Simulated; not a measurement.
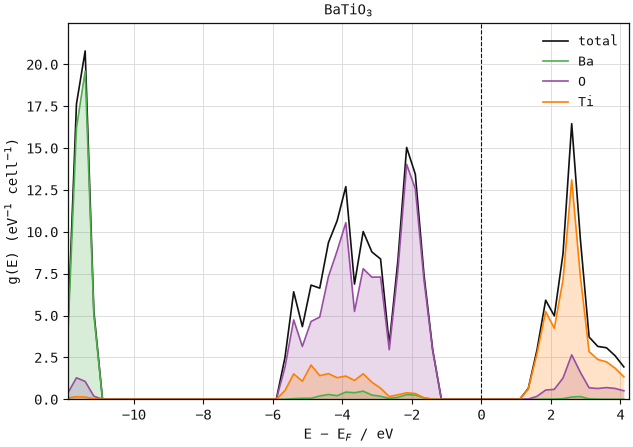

Density of states. Energies are counted from the Fermi level. The partial curves are projected on Löwdin-orthogonalised atomic shells.

System: BaTiO$_{3}$, space group Amm2, 10 atoms in the cell, a database entry, rescaled.

Computed with an electronic-structure code: DFT with r2SCAN, PAW plane waves, Ueff = 3.74 eV on Ti d, spin-polarised, 5×5×3 k mesh, Fermi-Dirac smearing of 0.1 eV.

> Metal or insulator, going by the density of states?

There is a gap; over the k points computed it is 2.56 eV.

> What is the character of the states on either side of the gap?

By projected weight, the top eV of the valence band is O almost alone; the bottom eV of the conduction band is Ti almost alone.

> How wide is the upper valence band?

The upper group of valence states starts about 4.3 eV under the valence-band top (which lies at −1.3 eV on this axis), with a gap beneath it; it holds about 36 electrons a cell.

> Where is the tallest peak in the window, and which states make it?

The tallest peak in the window is at −11.4 eV; by projected weight it is Ba almost alone.

The run started without moments. The cell is at −6 GPa in this functional.

Time and hardware: the run behind this (10 atoms in its input) took 65 s of wall time on 2 threads (processor not recorded). The program was a development build.
